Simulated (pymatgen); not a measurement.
# Indexing a cubic powder pattern

The plot shows the powder lines of a cubic crystal, for Cu Kα₁ radiation (1.5406 Å). The first seven lines stand at 2θ = 26.62°, 30.83°, 44.16°, 52.31°, 54.82°, 64.23° and 70.80°. What is the lattice, and how long is the edge of its cell?

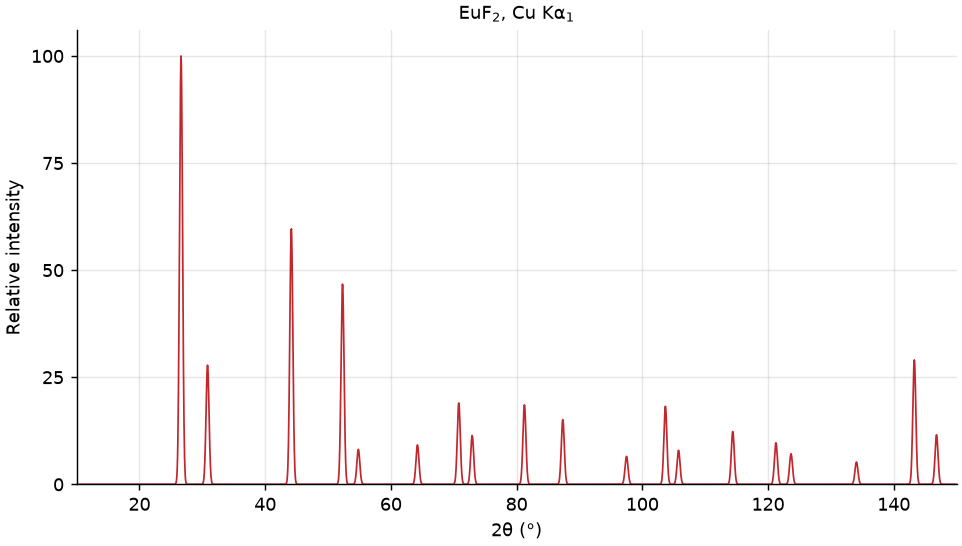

**Answer.**

For a cubic cell sin² θ = λ²(h² + k² + l²)/(4a²), so the values of sin² θ stand to each other as sums of three squares. Divided by the first they become whole only when multiplied by 3:

| 2θ (°) | sin² θ | ratio to the first | × 3 | hkl | a (Å) |
| --- | --- | --- | --- | --- | --- |
| 26.62 | 0.05300 | 1.000 | 3 | 111 | 5.795 |
| 30.83 | 0.07065 | 1.333 | 4 | 200 | 5.796 |
| 44.16 | 0.14130 | 2.666 | 8 | 220 | 5.796 |
| 52.31 | 0.19431 | 3.666 | 11 | 311 | 5.796 |
| 54.82 | 0.21193 | 3.999 | 12 | 222 | 5.796 |
| 64.23 | 0.28262 | 5.332 | 16 | 400 | 5.796 |
| 70.80 | 0.33557 | 6.331 | 19 | 331 | 5.796 |

The sums 3, 4, 8, 11, 12, 16, 19 belong to indices that are all even or all odd ((111), (200), (220), (311), (222), (400), (331)), which marks a face-centred lattice. Each line then gives a = λ√(h² + k² + l²)/(2 sin θ); the mean is 5.796 Å. The lines were computed for EuF₂ (space group Fm3̄m) with a = 5.796 Å. Lines under 0.5 % of the strongest are left out.

Measured cost: 1.6 s on 1 thread of Arm Neoverse V1, shared host (pymatgen, X-ray powder pattern, EuF2).
